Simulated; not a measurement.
# The self-interstitial Ga_i (6-fold void) in Ga2O3 (R-3c) at charge 0

One charge state (0) of a self-interstitial in Ga2O3 (R-3c), run in a cell of 80 host atoms with 1 Ga put in.

Method: plane-wave PAW DFT, PBEsol and r2SCAN; relaxation and single points of a defect supercell.

### Step 1. The starting structure

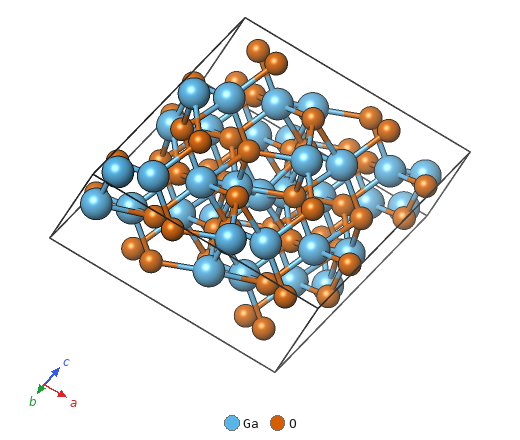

The starting structure, seen from a free direction (gallium blue, oxygen orange). Bonds to atoms that aren't drawn are left out.

The cell holds 81 atoms: 33 Ga and 48 O. Its edges and angles: a = 10.665 Å, b = 10.665 Å, c = 10.665 Å, α = 55.9°, β = 55.9°, γ = 55.9°. It derives from Ga2O3 (space group R-3c). Nearest the centre at fractional (0.011, 0.009, 0.480): Ga81 at 0.00 Å, Ga61 at 1.95 Å, Ga13 at 1.95 Å, O49 at 1.95 Å, O6 at 1.95 Å, O55 at 2.08 Å, O28 at 2.08 Å, O80 at 2.21 Å.

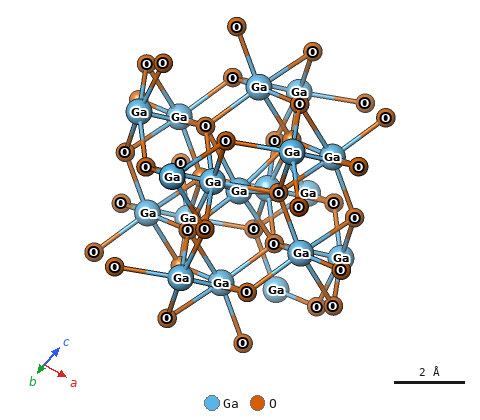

The atoms within 5 Å of the centre.

Structure file:

```xyz
81
Lattice="5.0010 2.8873 8.9658 -5.0010 2.8873 8.9658 0.0000 -5.7747 8.9658" Properties=species:S:1:pos:R:3 pbc="T T T"
Ga    0.0000    0.0000   11.5084
Ga    0.0000    0.0000    8.6647
Ga    0.0000    0.0000    1.9403
Ga    0.0000    0.0000    4.7840
O     0.7571    1.5760    5.6036
O     0.9863   -1.4437    5.6036
O    -1.7434   -0.1323    5.6036
O    -0.7571   -1.5760    7.8451
O     1.7434    0.1323    7.8451
O    -0.9863    1.4437    7.8451
Ga    0.0000   -2.8873   15.9913
Ga    0.0000   -2.8873   13.1476
Ga    0.0000   -2.8873    6.4232
Ga    0.0000   -2.8873    9.2670
O     0.7571   -1.3114   10.0866
O     0.9863   -4.3310   10.0866
O    -1.7434   -3.0197   10.0866
O    -0.7571   -4.4633   12.3280
O     1.7434   -2.7550   12.3280
O    -0.9863   -1.4437   12.3280
Ga   -2.5005    1.4437   15.9913
Ga   -2.5005    1.4437   13.1476
Ga   -2.5005    1.4437    6.4232
Ga   -2.5005    1.4437    9.2670
O    -1.7434    3.0197   10.0866
O    -1.5142    0.0000   10.0866
O    -4.2439    1.3114   10.0866
O    -3.2576   -0.1323   12.3280
O    -0.7571    1.5760   12.3280
O    -3.4868    2.8873   12.3280
Ga   -2.5005   -1.4437   20.4742
Ga   -2.5005   -1.4437   17.6305
Ga   -2.5005   -1.4437   10.9061
Ga   -2.5005   -1.4437   13.7499
O    -1.7434    0.1323   14.5695
O    -1.5142   -2.8873   14.5695
O    -4.2439   -1.5760   14.5695
O    -3.2576   -3.0197   16.8109
O    -0.7571   -1.3114   16.8109
O    -3.4868    0.0000   16.8109
Ga    2.5005    1.4437   15.9913
Ga    2.5005    1.4437   13.1476
Ga    2.5005    1.4437    6.4232
Ga    2.5005    1.4437    9.2670
O     3.2576    3.0197   10.0866
O     3.4868    0.0000   10.0866
O     0.7571    1.3114   10.0866
O     1.7434   -0.1323   12.3280
O     4.2439    1.5760   12.3280
O     1.5142    2.8873   12.3280
Ga    2.5005   -1.4437   20.4742
Ga    2.5005   -1.4437   17.6305
Ga    2.5005   -1.4437   10.9061
Ga    2.5005   -1.4437   13.7499
O     3.2576    0.1323   14.5695
O     3.4868   -2.8873   14.5695
O     0.7571   -1.5760   14.5695
O     1.7434   -3.0197   16.8109
O     4.2439   -1.3114   16.8109
O     1.5142    0.0000   16.8109
Ga    0.0000    2.8873   20.4742
Ga    0.0000    2.8873   17.6305
Ga    0.0000    2.8873   10.9061
Ga    0.0000    2.8873   13.7499
O     0.7571    4.4633   14.5695
O     0.9863    1.4437   14.5695
O    -1.7434    2.7550   14.5695
O    -0.7571    1.3114   16.8109
O     1.7434    3.0197   16.8109
O    -0.9863    4.3310   16.8109
Ga    0.0000    0.0000   24.9572
Ga    0.0000    0.0000   22.1134
Ga    0.0000    0.0000   15.3891
Ga    0.0000    0.0000   18.2328
O     0.7571    1.5760   19.0524
O     0.9863   -1.4437   19.0524
O    -1.7434   -0.1323   19.0524
O    -0.7571   -1.5760   21.2938
O     1.7434    0.1323   21.2938
O    -0.9863    1.4437   21.2938
Ga    0.0132   -2.7118    4.4829
```

Screening for the image-charge correction: ε∞ = (4.48, 4.48, 4.34), ε0 = (13.08, 13.08, 18.82), from a response run on this crystal (DFPT, PBEsol) at that run's own cell.

The cell's shortest repeat is 10.0 Å.

The total moment is held at 1 μB.

### Step 2. Relaxing the atoms, PBEsol

Each atom starts 0.05 Å or so off its site in a random direction. Forces are taken at one point at (¼, ¼, ¼). The electron count is odd, so at least one spin is unpaired; this run locks the moment at 1 μB.

File q0_M1.relax/input.yaml:

```yaml
crystal:
  lattice:
    - [2.50051634, 1.4436738, 4.48291352]
    - [-2.50051634, 1.4436738, 4.48291352]
    - [0.0, -2.88734754, 4.48291354]
  atoms:
    - { symbol: Ga, position: [0.85572467, 0.85572467, 0.85572467] }
    - { symbol: Ga, position: [0.64427533, 0.64427533, 0.64427533] }
    - { symbol: Ga, position: [0.14427533, 0.14427533, 0.14427533] }
    - { symbol: Ga, position: [0.35572467, 0.35572467, 0.35572467] }
    - { symbol: O, position: [0.75, 0.4472156, 0.0527844] }
    - { symbol: O, position: [0.4472156, 0.0527844, 0.75] }
    - { symbol: O, position: [0.0527844, 0.75, 0.4472156] }
    - { symbol: O, position: [0.25, 0.5527844, 0.9472156] }
    - { symbol: O, position: [0.9472156, 0.25, 0.5527844] }
    - { symbol: O, position: [0.5527844, 0.9472156, 0.25] }
  supercell: [2, 2, 2]
  defects:
    - { interstitial: { symbol: Ga, position: [0.011448, 0.008816, 0.479736] } }
basis:
  ecutwfc: 420
  xc_grid: 2
hamiltonian:
  xc: pbesol
  pseudopotentials: { kind: paw, paw: { folder: soft_1 }, xc_functional: pbe }
kpoints:
  mp_grid: { grid: [1, 1, 1], shift: [0.25, 0.25, 0.25] }
magnetization:
  spin_polarized: true
  initial_magnetization: 1
  spin_locking: { lock_magnetization: hard }
scf:
  occupations: { method: fixed }
  max_iter: 80
output:
  forces: true
  charged_corrections:
    epsilon: [4.48, 4.48, 4.34]
    static_epsilon: [13.08, 13.08, 18.82]
relax:
  f_tol: 0.02
  max_steps: 80
  random_displacement: { amplitude: 0.05, seed: 8526 }
checkpoint:
  write: "../q0_M1.relax.run"
  compress: false
  write_wavefunctions: true
  write_every: 100000
```

Run with:

```bash
$ dft run input.yaml --threads 4 --pin off --max-ram 15073MiB --backend cpu --events-out ev --progress --plain --runs-dir out
```

Numbers of over 12 decimals in the logs are rounded to 6 here.

Output:

```text
[... repeated set-up lines and file paths are left out, and long positions are rounded to six places ...]
Engine: dft, aarch64-unknown-linux-gnu
Pseudopotentials: kind: paw
Pseudopotential: Ga, paw, valence charge 13, recommended cutoff 420 eV (normal), soft_1/Ga.paw
Pseudopotential: O, paw, valence charge 6, recommended cutoff 420 eV (normal), soft_1/O.paw
Functional definition: PBEsol
  exchange = pbesol_x
  correlation = pbesol_c
Crystal: 81 atoms, lattice volume = 776.784 Å³
Basis set: ecut = 420 eV, 15215 PW (Γ), exchange–correlation on 144×144×144 points (8 copies of the dense FFT grid, shifted against one another)
Bands: 440, of which v1, the nominal top of the filled ones, is band 359 counted from 1 (358 counted from 0)
Symmetry: 1 space group operations
k-points: 1
Non-local potential: Ga, projectors of the file, l = 0: 2, l = 1: 2, l = 2: 3, l = 3: 1
Non-local potential: O, projectors of the file, l = 0: 2, l = 1: 2, l = 2: 1
PAW form: soft (Blöchl's): semilocal exchange-correlation on the pseudo side does not see the compensation charge
PAW frozen core: Ga, regenerated for the run's functional, and the local potential with it (the file was generated under x = pbe(κ = 0.804, μ = 0.219515), c = pbe(β = 0.066725))
PAW frozen core: O, regenerated for the run's functional, and the local potential with it (the file was generated under x = pbe(κ = 0.804, μ = 0.219515), c = pbe(β = 0.066725))
PAW one-centre angular grid: Ga, 590 points (default); XC on 64 Gauss nodes
PAW one-centre angular grid: O, 110 points (default); XC on 64 Gauss nodes
Initial density: superposition of atomic densities (chi_scale 0.1, normalization cell, long waves kept (reshape's long-wave potential 0.41 eV rms))
Starting moments: Σ|m| = 1 μB on 81 of 81 sites
Initial wavefunctions: pseudopotential atomic-orbital guess
Functional: x = pbesol(κ = 0.804, μ = 0.123457), c = pbesol(β = 0.046)
SCF iter   1: F=—  HF=-150482.827826 eV  |F-HF|=—  |Δ(HF+E_count)|=         —  Δρ=6.05e-2 (↑5.90e-2 ↓6.05e-2)  dr2=5.55e1  dr2_m=1.06e-1  M=1.000 μB ∫|m|=1.036 μB  β_m=0.30  ethr=3.10e-3  ⟨swp⟩=4.0  Hψ=2409  notcnv=0  defer=158
preconditioner: auto → Resta (q_TF=auto, 2.692 Å⁻¹)  ε∞=4.5  [insulator: Δε(μ)=0.555 eV  Ē_g=19.060 eV  n_scr=276 (ndim 8)  ℏωp=35.7 eV  f_vac=0.000  ε∞_Penn≈4.5]
spin=Collinear: Resta preconditioning applied to the charge; magnetization (m = ρ↑ − ρ↓) channel mixes plain (no charge-response kernel on spin).
SCF iter   2: F=—  HF=-150473.304417 eV  |F-HF|=—  |Δ(HF+E_count)|=    9.52e0  Δρ=4.06e-2 (↑3.88e-2 ↓4.06e-2)  dr2=2.33e1  dr2_m=2.48e-2  M=1.000 μB ∫|m|=1.059 μB  β_m=0.58  ethr=3.10e-3  ⟨swp⟩=2.0  Hψ=1589  notcnv=0  defer=157
SCF iter   3: F=—  HF=-150465.419689 eV  |F-HF|=—  |Δ(HF+E_count)|=    7.88e0  Δρ=9.16e-3 (↑9.16e-3 ↓8.91e-3)  dr2=1.76e0  dr2_m=5.77e-3  M=1.000 μB ∫|m|=1.107 μB  β_m=0.57  ethr=3.10e-3  ⟨swp⟩=3.0  Hψ=1589  notcnv=0  defer=156
SCF iter   4: F=—  HF=-150464.914826 eV  |F-HF|=—  |Δ(HF+E_count)|=   5.05e-1  Δρ=2.53e-3 (↑2.33e-3 ↓2.53e-3)  dr2=1.69e-1  dr2_m=4.11e-3  M=1.000 μB ∫|m|=1.118 μB  β_m=0.67  ethr=2.46e-4  ⟨swp⟩=3.0  Hψ=1450  notcnv=0  defer=159
SCF iter   5: F=—  HF=-150464.997424 eV  |F-HF|=—  |Δ(HF+E_count)|=   8.26e-2  Δρ=1.62e-3 (↑1.62e-3 ↓1.44e-3)  dr2=5.44e-2  dr2_m=6.43e-4  M=1.000 μB ∫|m|=1.122 μB  β_m=0.83  ethr=2.36e-5  ⟨swp⟩=2.0  Hψ=1629  notcnv=0  defer=159
SCF iter   6: F=—  HF=-150465.025211 eV  |F-HF|=—  |Δ(HF+E_count)|=   2.78e-2  Δρ=1.34e-3 (↑1.34e-3 ↓9.86e-4)  dr2=4.04e-2  dr2_m=4.69e-4  M=1.000 μB ∫|m|=1.125 μB  β_m=0.67  ethr=7.58e-6  ⟨swp⟩=3.0  Hψ=1451  notcnv=0  defer=159
SCF iter   7: F=—  HF=-150465.018409 eV  |F-HF|=—  |Δ(HF+E_count)|=   6.80e-3  Δρ=2.17e-4 (↑2.17e-4 ↓1.90e-4)  dr2=1.25e-3  dr2_m=2.39e-5  M=1.000 μB ∫|m|=1.125 μB  β_m=0.75  ethr=5.64e-6  ⟨swp⟩=3.0  Hψ=1451  notcnv=0  defer=159
SCF iter   8: F=—  HF=-150465.018360 eV  |F-HF|=—  |Δ(HF+E_count)|=   4.89e-5  Δρ=9.27e-5 (↑9.13e-5 ↓9.27e-5)  dr2=2.54e-4  dr2_m=4.64e-6  M=1.000 μB ∫|m|=1.125 μB  β_m=0.74  ethr=1.75e-7  ⟨swp⟩=2.0  Hψ=1591  notcnv=0  defer=159
SCF iter   9: F=—  HF=-150465.018437 eV  |F-HF|=—  |Δ(HF+E_count)|=   7.72e-5  Δρ=4.31e-5 (↑4.31e-5 ↓4.08e-5)  dr2=4.76e-5  dr2_m=2.11e-7  M=1.000 μB ∫|m|=1.125 μB  β_m=0.69  ethr=3.55e-8  ⟨swp⟩=2.0  Hψ=1443  notcnv=0  defer=159
SCF iter  10: F=—  HF=-150465.018440 eV  |F-HF|=—  |Δ(HF+E_count)|=   3.17e-6  Δρ=1.56e-5 (↑1.56e-5 ↓1.41e-5)  dr2=5.35e-6  dr2_m=9.49e-8  M=1.000 μB ∫|m|=1.125 μB  β_m=0.77  ethr=1.39e-9  ⟨swp⟩=4.0  Hψ=2351  notcnv=0
SCF iter  11: F=-150465.018443 eV  HF=-150465.018443 eV  |F-HF|=2.14e-7  |Δ(HF+E_count)|=   2.53e-6  Δρ=6.49e-6 (↑6.49e-6 ↓6.26e-6)  dr2=1.16e-6  dr2_m=9.75e-9  M=1.000 μB ∫|m|=1.125 μB  ethr=7.46e-10  ⟨swp⟩=3.0  Hψ=2226  notcnv=0
SCF 1 converged in 11 iterations: F = -150465.018443 eV  dr2 = 1.16e-6
  greatest PAW one-centre occupation: 0.998 electrons in one spin orbital (limit 2), on the Ga atom at site 12 (counted from 0), in its partial waves of l = 2
relax step   1: F+E_penalty+E_count = -150465.01844312 eV  Δ(F+E_penalty+E_count) = +0.000e0 eV  max|allowed force component| = 1.083e1 eV/Å  Δτ_max = 0.0000 Å  (11 SCF iters, dr2 threshold 1.00e-5 eV, accepted)
[... the SCF cycles and remarks between the steps are left out from here to the last step ...]
relax step   2: F+E_penalty+E_count = -150469.22768787 eV  Δ(F+E_penalty+E_count) = -4.209e0 eV  max|allowed force component| = 4.229e0 eV/Å  Δτ_max = 0.1920 Å  (7 SCF iters, dr2 threshold 1.00e-4 eV, accepted)
relax step   3: F+E_penalty+E_count = -150471.07291126 eV  Δ(F+E_penalty+E_count) = -1.845e0 eV  max|allowed force component| = 6.402e-1 eV/Å  Δτ_max = 0.2000 Å  (7 SCF iters, dr2 threshold 1.00e-4 eV, accepted)
relax step   4: F+E_penalty+E_count = -150471.15238452 eV  Δ(F+E_penalty+E_count) = -7.947e-2 eV  max|allowed force component| = 1.597e0 eV/Å  Δτ_max = 0.2000 Å  (7 SCF iters, dr2 threshold 2.56e-5 eV, accepted)
relax step   5: F+E_penalty+E_count = -150471.38389196 eV  Δ(F+E_penalty+E_count) = -2.315e-1 eV  max|allowed force component| = 4.616e-1 eV/Å  Δτ_max = 0.0823 Å  (7 SCF iters, dr2 threshold 1.00e-4 eV, accepted)
relax step   6: F+E_penalty+E_count = -150471.44215837 eV  Δ(F+E_penalty+E_count) = -5.827e-2 eV  max|allowed force component| = 6.207e-1 eV/Å  Δτ_max = 0.1351 Å  (8 SCF iters, dr2 threshold 1.78e-5 eV, accepted)
relax step   7: F+E_penalty+E_count = -150471.47584591 eV  Δ(F+E_penalty+E_count) = -3.369e-2 eV  max|allowed force component| = 1.867e-1 eV/Å  Δτ_max = 0.0465 Å  (6 SCF iters, dr2 threshold 3.22e-5 eV, accepted)
relax step   8: F+E_penalty+E_count = -150471.47904323 eV  Δ(F+E_penalty+E_count) = -3.197e-3 eV  max|allowed force component| = 5.911e-2 eV/Å  Δτ_max = 0.0330 Å  (6 SCF iters, dr2 threshold 3.16e-6 eV, accepted)
relax step   9: F+E_penalty+E_count = -150471.48123442 eV  Δ(F+E_penalty+E_count) = -2.191e-3 eV  max|allowed force component| = 4.480e-2 eV/Å  Δτ_max = 0.0171 Å  (7 SCF iters, accepted)
SCF iter   1: F=—  HF=-150471.482530 eV  |F-HF|=—  |Δ(HF+E_count)|=         —  Δρ=2.51e-4 (↑1.73e-4 ↓2.51e-4)  dr2=9.76e-4  dr2_m=5.36e-5  M=1.000 μB ∫|m|=1.126 μB  β_m=0.30  ethr=1.15e-6  ⟨swp⟩=4.0  Hψ=1977  notcnv=0  defer=159
SCF iter   2: F=—  HF=-150471.482401 eV  |F-HF|=—  |Δ(HF+E_count)|=   1.29e-4  Δρ=1.56e-4 (↑1.19e-4 ↓1.56e-4)  dr2=3.31e-4  dr2_m=2.04e-5  M=1.000 μB ∫|m|=1.126 μB  β_m=0.50  ethr=1.36e-7  ⟨swp⟩=1.5  Hψ=1269  notcnv=0  defer=152
SCF iter   3: F=—  HF=-150471.482334 eV  |F-HF|=—  |Δ(HF+E_count)|=   6.67e-5  Δρ=3.97e-5 (↑2.99e-5 ↓3.97e-5)  dr2=2.29e-5  dr2_m=1.25e-6  M=1.000 μB ∫|m|=1.126 μB  β_m=0.52  ethr=4.62e-8  ⟨swp⟩=2.0  Hψ=1349  notcnv=0  defer=152
SCF iter   4: F=—  HF=-150471.481492 eV  |F-HF|=—  |Δ(HF+E_count)|=   8.42e-4  Δρ=8.92e-6 (↑8.92e-6 ↓7.80e-6)  dr2=1.79e-6  dr2_m=3.59e-8  M=1.000 μB ∫|m|=1.126 μB  β_m=0.76  ethr=3.19e-9  ⟨swp⟩=2.0  Hψ=1351  notcnv=0  defer=152
SCF iter   5: F=—  HF=-150471.481493 eV  |F-HF|=—  |Δ(HF+E_count)|=   1.00e-6  Δρ=4.63e-6 (↑4.44e-6 ↓4.63e-6)  dr2=5.03e-7  dr2_m=1.73e-9  M=1.000 μB ∫|m|=1.126 μB  β_m=0.68  ethr=2.50e-10  ⟨swp⟩=2.0  Hψ=1433  notcnv=0  defer=152
SCF iter   6: F=-150471.481493 eV  HF=-150471.481493 eV  |F-HF|=1.10e-8  |Δ(HF+E_count)|=   1.29e-7  Δρ=9.81e-7 (↑9.49e-7 ↓9.81e-7)  dr2=3.24e-8  dr2_m=2.26e-10  M=1.000 μB ∫|m|=1.126 μB  ethr=1.39e-11  ⟨swp⟩=2.0  Hψ=2926  notcnv=0
SCF 10 converged in 6 iterations: F = -150471.481493 eV  dr2 = 3.24e-8
relax step  10: F+E_penalty+E_count = -150471.48149333 eV  Δ(F+E_penalty+E_count) = -2.589e-4 eV  max|allowed force component| = 8.339e-3 eV/Å  Δτ_max = 0.0033 Å  (6 SCF iters, accepted)
NSCF: frozen V_eff on 1 k-points
the band table was solved once a step of the walk had ended and its energy, with any forces and stress, was formed, with the checks that follow a solve (3285 applications of the Hamiltonian). They found nothing against the state; [...]
SCF converged after 6 iterations
Stability checked in part: among states of this total moment the steps that led to this state did not find it unstable. No probe was made; neither looks for a lower state of another moment (fixed_total_moment; see scf.lower_state_search)
Magnetization: 1.0000 μB (359.0000 up, 358.0000 down)
Absolute magnetization: 1.0720 μB (∫|ρ↑−ρ↓|, with the PAW one-centre terms)
Spin contamination: 0.0012 ħ² per cell (⟨S²⟩ above its minimum at these occupations)
Per-site moments (μB) at R_I (Å): [(0.00142975, 0.790086), (0.00274683, 0.794871), (0.00222227, 0.792634), [... 78 left out ...]
Free energy (F): -150471.481493 eV
Harris-Foulkes:  -150471.481493 eV  (|F-HF|=1.10e-8)
Internal energy: -150471.481493 eV  (E = F + TS)
E sigma→0 (E₀):  -150471.481493 eV
Fermi energy:    12.891966 (↑ 12.891966, ↓ 12.098976) eV
--- Per-component energies (eV) ---
  E_band       = 141.115722
  E_kinetic    = 11859.476433
  E_local      = -51964.770878  (includes V_loc(G=0)·N_el)
  E_nonlocal   = -317.992716
  E_hartree    = 31400.470679
  E_xc         = -5453.031772
  E_vxc        = -6199.224687  (∫ρ·V_xc dr)
  E_paw        = -72258.637488  (= ΣΔE_a)
  E_vpaw       = -16037.344932  (= ΣTr[D̂ρ^β])
  E_aug_tail   = 0.030946  (compensation charges beyond the density's cutoff)
  E_ewald      = -63767.198828
  E_core_change = 30.172131  (= ΣΔE_core)
  E_smearing   = -0.000000  (= −TS)
  E_closure    = -0.000000  (closes the sum)
  Σ components = -150471.481493   (vs F -150471.481493, Δ=0.00e0)
--- Forces (eV/Å), atoms counted from 1 ---
  atom   1  Ga     0.00428986     0.00323540    -0.00006541
  atom   2  Ga    -0.00016380     0.00205184     0.00302061
  [... 1 atom left out ...]
  atom   4  Ga     0.00292546     0.00368068     0.00262791
  [... 1 atom left out ...]
  atom   6  O     -0.00184411     0.00833901    -0.00154520
  [... 6 atoms left out ...]
  atom  13  Ga    -0.00009524     0.00064369     0.00583706
  [... 14 atoms left out ...]
  atom  28  O      0.00119491    -0.00335422    -0.00367666
  [... 8 atoms left out ...]
  atom  37  O      0.00426697    -0.00226116     0.00066212
  [... 11 atoms left out ...]
  atom  49  O      0.00105960     0.00379562    -0.00183788
  [... 5 atoms left out ...]
  atom  55  O     -0.00335162    -0.00215139     0.00035640
  [... 5 atoms left out ...]
  atom  61  Ga     0.00145547    -0.00048608    -0.00754046
  [... 18 atoms left out ...]
  atom  80  O     -0.00383126     0.00077364    -0.00398342
  atom  81  Ga    -0.00068122    -0.00403186    -0.00242767
  max |Σ_I F_I| component: 7.82e-5 eV/Å
--- Band table (eV) ---
  k-point 0 ↑: bands = ["-9.7229", "-9.2566", "-9.0014", "-8.8784", [... 432 left out ...] "20.9986", "21.0411", "21.1706", "21.1994"]
  k-point 0 ↓: bands = ["-9.7074", "-9.2402", "-8.9891", "-8.8620", [... 432 left out ...] "21.0187", "21.0574", "21.2005", "21.2199"]
--- Relaxed structure (10 steps of the walk, 10 accepted, 0 SCFs on fresh bases) ---
  F+E_penalty+E_count = -150471.48149333 eV   max|allowed force component| = 8.339e-3 eV/Å
  atoms:
    - { symbol: Ga, position: [0.431070, 0.425977, 0.428406] }
    - { symbol: Ga, position: [0.324778, 0.323510, 0.320565] }
    [... 1 atom left out ...]
    - { symbol: Ga, position: [0.176799, 0.187543, 0.171288] }
    [... 1 atom left out ...]
    - { symbol: O, position: [0.202974, 0.031395, 0.383007] }
    [... 6 atoms left out ...]
    - { symbol: Ga, position: [0.086008, 0.085559, 0.584958] }
    [... 14 atoms left out ...]
    - { symbol: O, position: [0.149715, 0.759166, 0.473289] }
    [... 8 atoms left out ...]
    - { symbol: O, position: [0.031852, 0.883611, 0.701883] }
    [... 11 atoms left out ...]
    - { symbol: O, position: [0.974352, 0.149239, 0.258565] }
    [... 5 atoms left out ...]
    - { symbol: O, position: [0.884058, 0.202501, 0.530781] }
    [... 5 atoms left out ...]
    - { symbol: Ga, position: [0.909273, 0.908866, 0.408392] }
    [... 18 atoms left out ...]
    - { symbol: O, position: [0.759610, 0.973881, 0.648613] }
    - { symbol: Ga, position: [-0.007285, -0.007794, 0.491474] }
```

Run time: 7.1 min. Hardware: 4 threads of Arm Neoverse V1, shared host; peak memory 4 GiB.

[end of part 1 of 2]

[Logs are printed without paths, hosts, clocks, repeated set-up lines and the standing remarks that a program may print on its own settings, such as how far it seeks lower states.]

[Hosts, paths, dates, database ids (printed as entryN), source tags and the programs' standing remarks are cut or masked in the printed files.]

[A defect's name tells the site on which it was built; relaxed atoms can leave that site.]

[For some hosts the program warned that the k-mesh of the response run may be too coarse for force constants and the static dielectric constant; such warnings are not shown here.]
